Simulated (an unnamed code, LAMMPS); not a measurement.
**A frame of liquid Na2CO3 from 1100 K (108 atoms): where an added charge goes**

Does an extra electron or hole in a frame of liquid Na2CO3 from 1100 K (108 atoms) stay spread out, or do the atoms trap it?

Calculated with the unnamed code; Kohn-Sham DFT, r2SCAN, PAW (set soft_2), plane waves.

### 1. Starting point

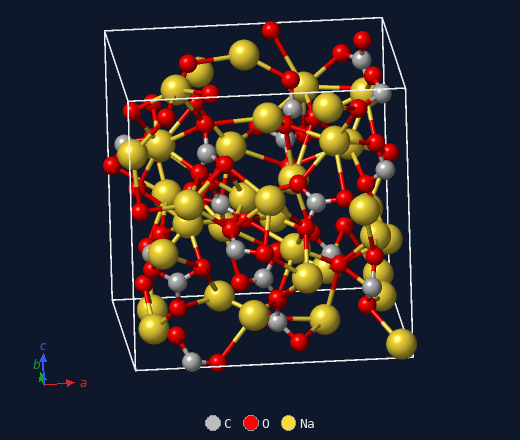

Start, viewed slightly off an axis; carbon light grey, oxygen red, sodium yellow. Bonds to atoms that aren't drawn are left out. Some periodic images of atoms are drawn too.

The cell holds 108 atoms: 18 C, 54 O and 36 Na. Cell: a = 11.684 Å, b = 11.684 Å, c = 11.684 Å, α = 90.0°, β = 90.0°, γ = 90.0°. 36 Na+, 18 CO3 2- placed at random, at 1.99 g/cm³; overlaps pushed apart, then 10 ps at 1500 K with harmonic planar carbonate ions with charges +1 on C and -1 on O; Joung-Cheatham ions (J. Phys. Chem. B 112, 9020 (2008)); charges of ions scaled by 0.8. Snapshot after 20 ps at 1100 K and fixed volume.

Limits known from the start: The network of bonds at the start is that of the classical potential that made the cell, and needn't be the one that DFT or experiment would give. Only the Γ point is sampled, in a cell whose shortest periodic width is 12 Å. The liquid is relaxed first, so the results are those of a frozen frame at zero temperature.

### 2. Single point at the start

A single point comes first, to see the forces before anything moves.

File input.yaml:

```yaml
crystal:
  lattice:
    - [11.6842, 0.0, 0.0]
    - [0.0, 11.6842, 0.0]
    - [0.0, 0.0, 11.6842]
  atoms:
    - { symbol: C, position: [0.75707, 0.52412, 0.25809] }
    - { symbol: O, position: [0.77656, 0.41683, 0.24691] }
    - { symbol: O, position: [0.68928, 0.54098, 0.33517] }
    - { symbol: O, position: [0.79471, 0.60468, 0.20077] }
    - { symbol: C, position: [0.68802, 0.26366, 0.5198] }
    - { symbol: O, position: [0.7907, 0.24173, 0.53524] }
    - { symbol: O, position: [0.64348, 0.21727, 0.4422] }
    - { symbol: O, position: [0.63031, 0.33236, 0.57477] }
    - { symbol: C, position: [0.20472, 0.01242, 0.01785] }
    - { symbol: O, position: [0.13737, 0.00713, 0.93086] }
    - { symbol: O, position: [0.3014, 0.04663, 0.0007] }
    - { symbol: O, position: [0.155, 0.03863, 0.11153] }
    - { symbol: C, position: [0.91134, 0.85376, 0.88532] }
    - { symbol: O, position: [0.93385, 0.81542, 0.78802] }
    - { symbol: O, position: [0.911, 0.79277, 0.97444] }
    - { symbol: O, position: [0.84596, 0.94564, 0.88916] }
    - { symbol: C, position: [0.18625, 0.33309, 0.23075] }
    - { symbol: O, position: [0.27499, 0.31242, 0.28634] }
    - { symbol: O, position: [0.18778, 0.3645, 0.12649] }
    - { symbol: O, position: [0.09676, 0.34497, 0.2793] }
    - { symbol: C, position: [0.12265, 0.67486, 0.25053] }
    - { symbol: O, position: [0.11565, 0.78616, 0.24714] }
    - { symbol: O, position: [0.08651, 0.6197, 0.15446] }
    - { symbol: O, position: [0.15321, 0.61955, 0.33464] }
    - { symbol: C, position: [0.538, 0.28246, 0.07991] }
    - { symbol: O, position: [0.50136, 0.38931, 0.06762] }
    - { symbol: O, position: [0.61266, 0.25412, 0.00769] }
    - { symbol: O, position: [0.5367, 0.23454, 0.17826] }
    - { symbol: C, position: [0.37742, 0.05196, 0.41538] }
    - { symbol: O, position: [0.29593, 0.97301, 0.39718] }
    - { symbol: O, position: [0.37015, 0.15109, 0.46551] }
    - { symbol: O, position: [0.47717, 0.0136, 0.4069] }
    - { symbol: C, position: [0.93965, 0.32627, 0.89683] }
    - { symbol: O, position: [0.91756, 0.42141, 0.9401] }
    - { symbol: O, position: [0.84819, 0.26481, 0.86233] }
    - { symbol: O, position: [0.03605, 0.29277, 0.88442] }
    - { symbol: C, position: [0.62836, 0.85272, 0.60549] }
    - { symbol: O, position: [0.53377, 0.89048, 0.64761] }
    - { symbol: O, position: [0.63458, 0.77415, 0.52314] }
    - { symbol: O, position: [0.70102, 0.92238, 0.60167] }
    - { symbol: C, position: [0.29959, 0.27359, 0.71993] }
    - { symbol: O, position: [0.30036, 0.32402, 0.81432] }
    - { symbol: O, position: [0.35727, 0.18469, 0.69827] }
    - { symbol: O, position: [0.27551, 0.32244, 0.6349] }
    - { symbol: C, position: [0.86499, 0.06925, 0.24835] }
    - { symbol: O, position: [0.88138, 0.11334, 0.3509] }
    - { symbol: O, position: [0.85056, 0.13637, 0.16519] }
    - { symbol: O, position: [0.84189, 0.96302, 0.24295] }
    - { symbol: C, position: [0.95727, 0.48864, 0.57025] }
    - { symbol: O, position: [0.06072, 0.45515, 0.55321] }
    - { symbol: O, position: [0.92517, 0.4836, 0.67312] }
    - { symbol: O, position: [0.8891, 0.53459, 0.50952] }
    - { symbol: C, position: [0.63771, 0.60325, 0.7821] }
    - { symbol: O, position: [0.71845, 0.65612, 0.73238] }
    - { symbol: O, position: [0.635, 0.62326, 0.88539] }
    - { symbol: O, position: [0.6031, 0.5187, 0.74698] }
    - { symbol: C, position: [0.05407, 0.93226, 0.59319] }
    - { symbol: O, position: [0.15518, 0.90944, 0.6202] }
    - { symbol: O, position: [0.03622, 0.03639, 0.57699] }
    - { symbol: O, position: [0.00295, 0.86354, 0.53412] }
    - { symbol: C, position: [0.37064, 0.59699, 0.44202] }
    - { symbol: O, position: [0.45187, 0.53124, 0.39871] }
    - { symbol: O, position: [0.37823, 0.70186, 0.42194] }
    - { symbol: O, position: [0.33082, 0.56983, 0.53323] }
    - { symbol: C, position: [0.22948, 0.60696, 0.86967] }
    - { symbol: O, position: [0.29305, 0.67457, 0.8025] }
    - { symbol: O, position: [0.13213, 0.57027, 0.83642] }
    - { symbol: O, position: [0.26702, 0.60755, 0.96776] }
    - { symbol: C, position: [0.53648, 0.86355, 0.08994] }
    - { symbol: O, position: [0.59073, 0.87646, 0.18385] }
    - { symbol: O, position: [0.448, 0.81283, 0.09063] }
    - { symbol: O, position: [0.59144, 0.89579, 0.99926] }
    - { symbol: Na, position: [0.84379, 0.04785, 0.54178] }
    - { symbol: Na, position: [0.43815, 0.07389, 0.16334] }
    - { symbol: Na, position: [0.32812, 0.93565, 0.84699] }
    - { symbol: Na, position: [0.52829, 0.34243, 0.82284] }
    - { symbol: Na, position: [0.34683, 0.48031, 0.13403] }
    - { symbol: Na, position: [0.50858, 0.08602, 0.58316] }
    [... 24 atom lines left out ...]
    - { symbol: Na, position: [0.72063, 0.44336, 0.03834] }
    - { symbol: Na, position: [0.72619, 0.09828, 0.91462] }
    - { symbol: Na, position: [0.91896, 0.35344, 0.13927] }
    - { symbol: Na, position: [0.62992, 0.54404, 0.53749] }
    - { symbol: Na, position: [0.12431, 0.17748, 0.37944] }
    - { symbol: Na, position: [0.21566, 0.09537, 0.57968] }
kpoints:
  mp_grid: { grid: [1, 1, 1] }
hamiltonian:
  xc: r2scan
scf:
  occupations: { method: fixed }
output:
  forces: true
```

Command:

```bash
$ dft run input.yaml --threads 8 --pin off --max-ram 15872MiB --backend cpu --events-out ev --progress --plain --runs-dir out
```

Numbers of over 12 decimals in the logs are rounded to 6 here.

Output:

```text
[...]
Pseudopotentials: kind: paw
Pseudopotential: C, paw, valence charge 4, recommended cutoff 500 eV (meta_gga), C.paw
Pseudopotential: O, paw, valence charge 6, recommended cutoff 500 eV (meta_gga), O.paw
Pseudopotential: Na, paw, valence charge 9, recommended cutoff 500 eV (meta_gga), Na.paw
[... 6 lines on functional and potentials left out ...]
Crystal: 108 atoms, lattice volume = 1595.133 Å³
Basis set: ecut = 500 eV, 40483 PW (Γ), exchange–correlation on 360×360×360 points (64 copies of the dense FFT grid, shifted against one another)
Bands: 468, of which v1, the nominal top of the filled ones, is band 360 counted from 1 (359 counted from 0)
Symmetry: 1 space group operations
Space group: P1 (ITA 1), of the structure as read, at distance tolerance 1.2e-4 Å
k-points: 1
[... 10 lines on functional and potentials left out ...]
Initial density: superposition of atomic densities (neutral atoms: chi_scale 0, normalization atom), corrected by the library's trained network
Initial wavefunctions: pseudopotential atomic-orbital guess
[...]
SCF iter   1: F=—  HF=-88851.049676 eV  |F-HF|=—  |Δ(HF+E_count)|=         —  Δρ=1.01e-2  dr2=1.29e0  dr2_τ=1.13e1  ethr=1.77e-3  ⟨swp⟩=5.0  Hψ=1417  notcnv=0  defer=106
preconditioner: auto → Resta (q_TF=auto, 2.390 Å⁻¹)  ε∞=2.2  [insulator: Δε(μ)=2.833 eV  Ē_g=21.623 eV  n_scr=364 (ndim 8)  ℏωp=23.7 eV  f_vac=0.269  ε∞_Penn≈2.2]
[...]
SCF iter   9: F=—  HF=-88852.536334 eV  |F-HF|=—  |Δ(HF+E_count)|=   1.41e-6  Δρ=3.56e-6  dr2=2.31e-7  dr2_τ=2.56e-8  ethr=2.85e-10  ⟨swp⟩=2.0  Hψ=693  notcnv=0  defer=100
SCF iter  10: F=-88852.536334 eV  HF=-88852.536334 eV  |F-HF|=5.82e-10  |Δ(HF+E_count)|=   3.16e-7  Δρ=2.30e-6  dr2=7.47e-8  dr2_τ=9.74e-9  ethr=1.39e-11  ⟨swp⟩=4.0  Hψ=1350  notcnv=0
SCF 1 converged in 10 iterations: F = -88852.536334 eV  dr2 = 7.47e-8
[...]
SCF converged after 10 iterations
Free energy (F): -88852.536334 eV
Harris-Foulkes:  -88852.536334 eV  (|F-HF|=5.82e-10)
Internal energy: -88852.536334 eV  (E = F + TS)
E sigma→0 (E₀):  -88852.536334 eV
Fermi energy:    2.411298 eV
--- Per-component energies (eV) ---
[...]
Σ components = -88852.536334   (vs F -88852.536334, Δ=0.00e0)
--- Forces (eV/Å), atoms counted from 1 ---
  atom   1  C     -1.24520612    -0.04663064     0.61925616
  atom   2  O      3.18565230    -2.16817032    -2.45105722
  atom   3  O     -3.20462370     2.12648740     4.14226838
  atom   4  O      2.11488213     1.05217268    -2.21630142
[...]
atom 108  Na     0.84162471    -0.14215951     0.41122584
  max |Σ_I F_I| component: 1.94e-4 eV/Å
```

Run time: 25 s. Hardware: 8 threads of AMD EPYC 7B13 (Zen 3), shared host; peak memory 4.6 GiB.

The r.m.s. force at the start is 2.5 eV/Å.

### 3. Relaxation

The atoms are relaxed in the fixed cell, aiming at the force tolerance of the input.

File input.yaml:

```yaml
crystal:
  lattice:
    - [11.6842, 0.0, 0.0]
    - [0.0, 11.6842, 0.0]
    - [0.0, 0.0, 11.6842]
  atoms:
    [... the 108 atom lines of step 2 ...]
kpoints:
  mp_grid: { grid: [1, 1, 1] }
hamiltonian:
  xc: r2scan
scf:
  occupations: { method: fixed }
output:
  forces: true
relax:
  f_tol: 0.06
  max_steps: 150
```

Output:

```text
[...]
Crystal: 108 atoms, lattice volume = 1595.133 Å³
Basis set: ecut = 500 eV, 40483 PW (Γ), exchange–correlation on 360×360×360 points (64 copies of the dense FFT grid, shifted against one another)
Bands: 468, of which v1, the nominal top of the filled ones, is band 360 counted from 1 (359 counted from 0)
Symmetry: 1 space group operations
[...]
k-points: 1
[...]
SCF iter   1: F=—  HF=-88851.049682 eV  |F-HF|=—  |Δ(HF+E_count)|=         —  Δρ=1.01e-2  dr2=1.29e0  dr2_τ=1.13e1  ethr=1.77e-3  ⟨swp⟩=5.0  Hψ=1417  notcnv=0  defer=106
[...]
SCF iter   7: F=—  HF=-88852.536322 eV  |F-HF|=—  |Δ(HF+E_count)|=   1.27e-4  Δρ=2.87e-5  dr2=1.22e-5  dr2_τ=1.40e-6  ethr=1.70e-8  ⟨swp⟩=2.0  Hψ=682  notcnv=0  defer=106
SCF iter   8: F=-88852.536333 eV  HF=-88852.536332 eV  |F-HF|=9.64e-7  |Δ(HF+E_count)|=   9.96e-6  Δρ=1.13e-5  dr2=2.05e-6  dr2_τ=2.79e-7  ethr=1.69e-9  ⟨swp⟩=3.0  Hψ=1156  notcnv=0
SCF 1 converged in 8 iterations: F = -88852.536333 eV  dr2 = 2.05e-6
[...]
relax step   1: F+E_penalty+E_count = -88852.53633337 eV  Δ(F+E_penalty+E_count) = +0.000e0 eV  max|allowed force component| = 1.036e1 eV/Å  Δτ_max = 0.0000 Å  (8 SCF iters, dr2 threshold 9.00e-5 eV, accepted)
[...]
relax step   2: F+E_penalty+E_count = -88865.93159358 eV  Δ(F+E_penalty+E_count) = -1.340e1 eV  max|allowed force component| = 2.871e0 eV/Å  Δτ_max = 0.1949 Å  (7 SCF iters, dr2 threshold 1.00e-4 eV, accepted)
[...]
relax step   3: F+E_penalty+E_count = -88869.34423105 eV  Δ(F+E_penalty+E_count) = -3.413e0 eV  max|allowed force component| = 2.249e0 eV/Å  Δτ_max = 0.2000 Å  (7 SCF iters, dr2 threshold 1.00e-4 eV, accepted)
relax step   4: F+E_penalty+E_count = -88872.04285741 eV  Δ(F+E_penalty+E_count) = -2.699e0 eV  max|allowed force component| = 1.013e0 eV/Å  Δτ_max = 0.1952 Å  (7 SCF iters, dr2 threshold 1.00e-4 eV, accepted)
relax step   5: F+E_penalty+E_count = -88873.11825519 eV  Δ(F+E_penalty+E_count) = -1.075e0 eV  max|allowed force component| = 1.273e0 eV/Å  Δτ_max = 0.1924 Å  (7 SCF iters, dr2 threshold 1.00e-4 eV, accepted)
relax step   6: F+E_penalty+E_count = -88873.73620092 eV  Δ(F+E_penalty+E_count) = -6.179e-1 eV  max|allowed force component| = 1.019e0 eV/Å  Δτ_max = 0.1956 Å  (7 SCF iters, dr2 threshold 1.00e-4 eV, accepted)
relax step   7: F+E_penalty+E_count = -88874.22476616 eV  Δ(F+E_penalty+E_count) = -4.886e-1 eV  max|allowed force component| = 7.729e-1 eV/Å  Δτ_max = 0.1947 Å  (7 SCF iters, dr2 threshold 1.00e-4 eV, accepted)
relax step   8: F+E_penalty+E_count = -88874.63546459 eV  Δ(F+E_penalty+E_count) = -4.107e-1 eV  max|allowed force component| = 5.621e-1 eV/Å  Δτ_max = 0.2000 Å  (7 SCF iters, dr2 threshold 1.00e-4 eV, accepted)
relax step   9: F+E_penalty+E_count = -88874.99703664 eV  Δ(F+E_penalty+E_count) = -3.616e-1 eV  max|allowed force component| = 6.875e-1 eV/Å  Δτ_max = 0.1928 Å  (7 SCF iters, dr2 threshold 1.00e-4 eV, accepted)
relax step  10: F+E_penalty+E_count = -88875.34257628 eV  Δ(F+E_penalty+E_count) = -3.455e-1 eV  max|allowed force component| = 6.234e-1 eV/Å  Δτ_max = 0.2000 Å  (7 SCF iters, dr2 threshold 1.00e-4 eV, accepted)
relax step  11: F+E_penalty+E_count = -88875.62194198 eV  Δ(F+E_penalty+E_count) = -2.794e-1 eV  max|allowed force component| = 7.436e-1 eV/Å  Δτ_max = 0.1952 Å  (7 SCF iters, dr2 threshold 1.00e-4 eV, accepted)
relax step  12: F+E_penalty+E_count = -88875.83387531 eV  Δ(F+E_penalty+E_count) = -2.119e-1 eV  max|allowed force component| = 7.235e-1 eV/Å  Δτ_max = 0.2000 Å  (7 SCF iters, dr2 threshold 1.00e-4 eV, accepted)
relax step  13: F+E_penalty+E_count = -88876.04882532 eV  Δ(F+E_penalty+E_count) = -2.150e-1 eV  max|allowed force component| = 5.531e-1 eV/Å  Δτ_max = 0.1954 Å  (7 SCF iters, dr2 threshold 1.00e-4 eV, accepted)
relax step  14: F+E_penalty+E_count = -88876.32849324 eV  Δ(F+E_penalty+E_count) = -2.797e-1 eV  max|allowed force component| = 4.346e-1 eV/Å  Δτ_max = 0.2000 Å  (7 SCF iters, dr2 threshold 1.00e-4 eV, accepted)
relax step  15: F+E_penalty+E_count = -88876.55141323 eV  Δ(F+E_penalty+E_count) = -2.229e-1 eV  max|allowed force component| = 5.649e-1 eV/Å  Δτ_max = 0.1948 Å  (7 SCF iters, dr2 threshold 1.00e-4 eV, accepted)
relax step  16: F+E_penalty+E_count = -88876.68048473 eV  Δ(F+E_penalty+E_count) = -1.291e-1 eV  max|allowed force component| = 8.789e-1 eV/Å  Δτ_max = 0.1956 Å  (7 SCF iters, dr2 threshold 1.00e-4 eV, accepted)
relax step  17: F+E_penalty+E_count = -88876.97005277 eV  Δ(F+E_penalty+E_count) = -2.896e-1 eV  max|allowed force component| = 3.572e-1 eV/Å  Δτ_max = 0.2000 Å  (7 SCF iters, dr2 threshold 1.00e-4 eV, accepted)
relax step  18: F+E_penalty+E_count = -88877.07192627 eV  Δ(F+E_penalty+E_count) = -1.019e-1 eV  max|allowed force component| = 2.722e-1 eV/Å  Δτ_max = 0.2000 Å  (7 SCF iters, dr2 threshold 2.11e-5 eV, accepted)
relax step  19: F+E_penalty+E_count = -88877.10164372 eV  Δ(F+E_penalty+E_count) = -2.972e-2 eV  max|allowed force component| = 1.834e-1 eV/Å  Δτ_max = 0.0417 Å  (7 SCF iters, dr2 threshold 1.22e-5 eV, accepted)
relax step  20: F+E_penalty+E_count = -88877.17257684 eV  Δ(F+E_penalty+E_count) = -7.093e-2 eV  max|allowed force component| = 5.325e-2 eV/Å  Δτ_max = 0.2000 Å  (7 SCF iters, dr2 threshold 1.53e-5 eV, accepted)
relax step  21: F+E_penalty+E_count = -88877.17257944 eV  Δ(F+E_penalty+E_count) = -2.593e-6 eV  max|allowed force component| = 5.350e-2 eV/Å  Δτ_max = 0.0000 Å  (4 SCF iters, accepted)
relax step  22: F+E_penalty+E_count = -88877.19855516 eV  Δ(F+E_penalty+E_count) = -2.598e-2 eV  max|allowed force component| = 5.305e-1 eV/Å  Δτ_max = 0.1986 Å  (10 SCF iters, accepted)
relax step  23: F+E_penalty+E_count = -88877.22537851 eV  Δ(F+E_penalty+E_count) = -2.682e-2 eV  max|allowed force component| = 4.781e-1 eV/Å  Δτ_max = 0.0738 Å  (6 SCF iters, dr2 threshold 1.00e-4 eV, accepted)
relax step  24: F+E_penalty+E_count = -88877.29893954 eV  Δ(F+E_penalty+E_count) = -7.356e-2 eV  max|allowed force component| = 2.507e-1 eV/Å  Δτ_max = 0.2000 Å  (7 SCF iters, dr2 threshold 1.00e-4 eV, accepted)
relax step  25: F+E_penalty+E_count = -88877.34237407 eV  Δ(F+E_penalty+E_count) = -4.343e-2 eV  max|allowed force component| = 5.209e-1 eV/Å  Δτ_max = 0.1931 Å  (7 SCF iters, dr2 threshold 1.73e-5 eV, accepted)
relax step  26: F+E_penalty+E_count = -88877.43579499 eV  Δ(F+E_penalty+E_count) = -9.342e-2 eV  max|allowed force component| = 3.101e-1 eV/Å  Δτ_max = 0.2000 Å  (7 SCF iters, dr2 threshold 7.46e-5 eV, accepted)
relax step  27: F+E_penalty+E_count = -88877.48252359 eV  Δ(F+E_penalty+E_count) = -4.673e-2 eV  max|allowed force component| = 3.278e-1 eV/Å  Δτ_max = 0.1907 Å  (7 SCF iters, dr2 threshold 3.41e-5 eV, accepted)
relax step  28: F+E_penalty+E_count = -88877.47356069 eV  Δ(F+E_penalty+E_count) = +8.963e-3 eV  max|allowed force component| = 5.713e-1 eV/Å  Δτ_max = 0.1723 Å  (7 SCF iters, dr2 threshold 3.81e-5 eV, rejected (line search))
relax step  29: F+E_penalty+E_count = -88877.52228501 eV  Δ(F+E_penalty+E_count) = -3.976e-2 eV  max|allowed force component| = 1.470e-1 eV/Å  Δτ_max = 0.0862 Å  (9 SCF iters, accepted)
relax step  30: F+E_penalty+E_count = -88877.53947797 eV  Δ(F+E_penalty+E_count) = -1.719e-2 eV  max|allowed force component| = 4.542e-2 eV/Å  Δτ_max = 0.1000 Å  (7 SCF iters, dr2 threshold 4.34e-6 eV, accepted)
relax step  31: F+E_penalty+E_count = -88877.53947853 eV  Δ(F+E_penalty+E_count) = -5.556e-7 eV  max|allowed force component| = 4.540e-2 eV/Å  Δτ_max = 0.0000 Å  (4 SCF iters, accepted)
relax step  32: F+E_penalty+E_count = -88877.54980992 eV  Δ(F+E_penalty+E_count) = -1.033e-2 eV  max|allowed force component| = 2.991e-1 eV/Å  Δτ_max = 0.1487 Å  (10 SCF iters, accepted)
relax step  33: F+E_penalty+E_count = -88877.55414756 eV  Δ(F+E_penalty+E_count) = -4.338e-3 eV  max|allowed force component| = 2.957e-1 eV/Å  Δτ_max = 0.0447 Å  (5 SCF iters, dr2 threshold 8.94e-5 eV, accepted)
relax step  34: F+E_penalty+E_count = -88877.57881922 eV  Δ(F+E_penalty+E_count) = -2.467e-2 eV  max|allowed force component| = 1.156e-1 eV/Å  Δτ_max = 0.2000 Å  (7 SCF iters, dr2 threshold 8.54e-5 eV, accepted)
relax step  35: F+E_penalty+E_count = -88877.57755659 eV  Δ(F+E_penalty+E_count) = +1.263e-3 eV  max|allowed force component| = 6.734e-1 eV/Å  Δτ_max = 0.1955 Å  (10 SCF iters, rejected (line search))
relax step  36: F+E_penalty+E_count = -88877.59685299 eV  Δ(F+E_penalty+E_count) = -1.803e-2 eV  max|allowed force component| = 9.150e-2 eV/Å  Δτ_max = 0.0978 Å  (9 SCF iters, accepted)
relax step  37: F+E_penalty+E_count = -88877.60964383 eV  Δ(F+E_penalty+E_count) = -1.279e-2 eV  max|allowed force component| = 2.677e-1 eV/Å  Δτ_max = 0.0998 Å  (9 SCF iters, accepted)
relax step  38: F+E_penalty+E_count = -88877.60977452 eV  Δ(F+E_penalty+E_count) = -1.307e-4 eV  max|allowed force component| = 6.913e-1 eV/Å  Δτ_max = 0.1462 Å  (7 SCF iters, dr2 threshold 4.49e-5 eV, accepted)
relax step  39: F+E_penalty+E_count = -88877.62061198 eV  Δ(F+E_penalty+E_count) = -1.084e-2 eV  max|allowed force component| = 4.104e-1 eV/Å  Δτ_max = 0.0336 Å  (5 SCF iters, dr2 threshold 1.00e-4 eV, accepted)
relax step  40: F+E_penalty+E_count = -88877.64114508 eV  Δ(F+E_penalty+E_count) = -2.053e-2 eV  max|allowed force component| = 5.315e-2 eV/Å  Δτ_max = 0.2000 Å  (7 SCF iters, dr2 threshold 5.94e-5 eV, accepted)
relax step  41: F+E_penalty+E_count = -88877.64114692 eV  Δ(F+E_penalty+E_count) = -1.842e-6 eV  max|allowed force component| = 5.377e-2 eV/Å  Δτ_max = 0.0000 Å  (4 SCF iters, accepted)
relax step  42: F+E_penalty+E_count = -88877.64290661 eV  Δ(F+E_penalty+E_count) = -1.760e-3 eV  max|allowed force component| = 3.762e-1 eV/Å  Δτ_max = 0.0905 Å  (9 SCF iters, accepted)
relax step  43: F+E_penalty+E_count = -88877.65173130 eV  Δ(F+E_penalty+E_count) = -8.825e-3 eV  max|allowed force component| = 1.400e-1 eV/Å  Δτ_max = 0.2000 Å  (7 SCF iters, dr2 threshold 1.00e-4 eV, accepted)
[...]
relax step  44: F+E_penalty+E_count = -88877.65729704 eV  Δ(F+E_penalty+E_count) = -5.566e-3 eV  max|allowed force component| = 3.119e-2 eV/Å  Δτ_max = 0.0443 Å  (9 SCF iters, accepted)
[...]
SCF iter   2: F=-88877.657297 eV  HF=-88877.657297 eV  |F-HF|=3.77e-9  |Δ(HF+E_count)|=   3.36e-9  Δρ=4.59e-7  dr2=3.29e-9  dr2_τ=6.69e-10  ethr=2.32e-12  ⟨swp⟩=3.0  Hψ=1030  notcnv=0
SCF 45 converged in 2 iterations: F = -88877.657297 eV  dr2 = 3.29e-9
SCF converged after 2 iterations
Free energy (F): -88877.657297 eV
[...]
Internal energy: -88877.657297 eV  (E = F + TS)
E sigma→0 (E₀):  -88877.657297 eV
Fermi energy:    1.707436 eV
[...]
Σ components = -88877.657297   (vs F -88877.657297, Δ=0.00e0)
--- Forces (eV/Å), atoms counted from 1 ---
  atom   1  C      0.00581579    -0.00899211    -0.01023730
  atom   2  O     -0.00286574     0.00710031     0.00840291
  atom   3  O     -0.00384521     0.00246247     0.01001425
  atom   4  O     -0.00044401    -0.00148893     0.00069952
[...]
atom 108  Na     0.00036918     0.00381819     0.00283902
  max |Σ_I F_I| component: 4.69e-4 eV/Å
--- Relaxed structure (44 steps of the walk, 42 accepted, 0 SCFs on fresh bases) ---
  F+E_penalty+E_count = -88877.65729704 eV   max|allowed force component| = 3.119e-2 eV/Å
  atoms:
    - { symbol: C, position: [0.753377, 0.590586, 0.268394] }
    - { symbol: O, position: [0.772879, 0.498351, 0.208824] }
    - { symbol: O, position: [0.668728, 0.593234, 0.338322] }
    - { symbol: O, position: [0.821911, 0.676701, 0.258972] }
[...]
- { symbol: Na, position: [0.214592, 0.064141, 0.588700] }
```

Run time: 14 min. Hardware: 8 threads; peak memory 4.6 GiB; 1.7 h of CPU time.

The relaxation converged after 44 steps, 25.1 eV below its start, with a largest force component of 0.031 eV/Å.

(Part 1 of 3 ends here.)

[Logs are printed without paths, hosts, clocks, repeated set-up lines and the standing remarks that a program may print on its own settings, such as how far it seeks lower states.]

[Hosts, paths, dates, database ids (printed as entryN), source tags and the programs' standing remarks are cut or masked in the printed files.]
